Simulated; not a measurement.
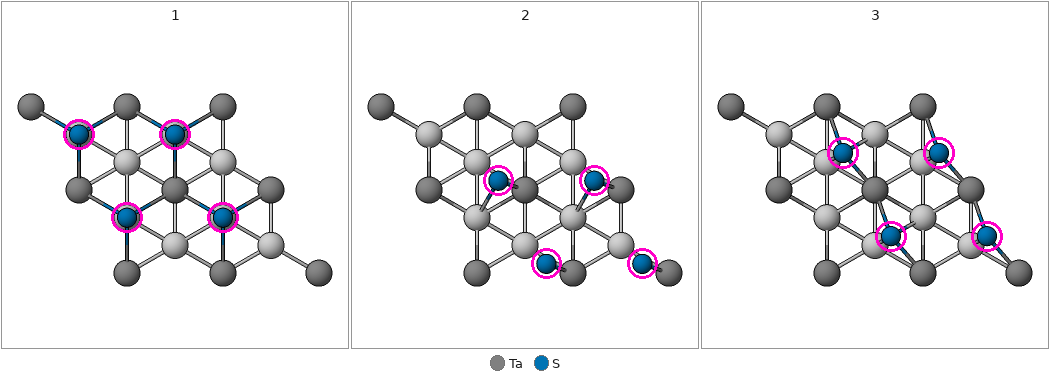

S on a Ta(111) slab cut from the Im-3m phase, its upper half relaxed before the scan (6 atoms of substrate and one adsorbate in a 1 × 1 cell). S is moved over the surface cell; relaxed at each place: the height of the adsorbate's atoms; substrate rigid; the origin of the map has the adsorbate above Ta6. Places are given modulo a cell vector. The map is drawn in real space over the plane of the surface. Grid: 9 × 9 points; 19 points were computed and 62 follow by symmetry. All energies are given in eV relative to the lowest grid point. With one adsorbate in each 1 × 1 cell, its nearest image is 4.7 Å away, so neighbouring adsorbates interact. These are results of DFT PBE, scalar-relativistic, plane waves, PAW, not measurements. Settings: cutoff 420 eV, k-mesh 6×6×1, gaussian smearing 0.1 eV, no spin polarisation.

The numbered pictures are structures from this grid. Rings mark the moved atoms.

Question: Rank them by energy, lowest first.

Answer: 3, at (8/9, 4/9) of the cell vectors [nearest 3 Ta at 2.51 Å]: 0.00 eV; 1, at a threefold hollow over a second-layer Ta atom, (3/9, 6/9) of the cell vectors: 1.01 eV; 2, at (7/9, 1/9) of the cell vectors [nearest 1 Ta at 2.22 Å]: 1.94 eV.

The map, with the structures marked:

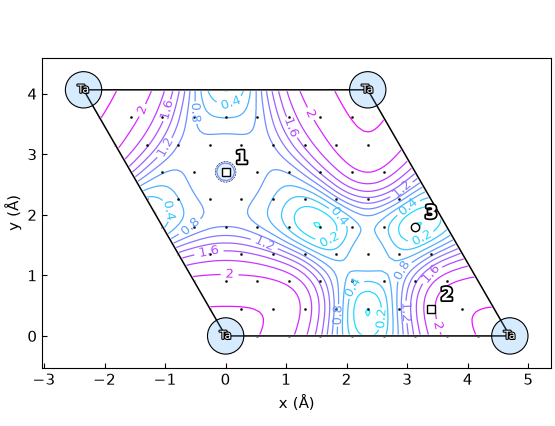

The picture shows contour lines labelled in eV, dots at the grid points, labelled circles for the atoms of the top layer and small ones for the second layer, the outline of one cell of the plane. Between grid points the surface is interpolated.

PAW datasets: the set soft_1.

The run behind this (7 atoms in its input) took 41 min on one thread of Arm Neoverse V1. Launch command: `dft run input.yaml --threads 1 --pin off --max-ram 3072MiB --backend cpu --events-out ev --progress --plain --runs-dir out`. The host was shared, so the time is rough. The program was a development build.
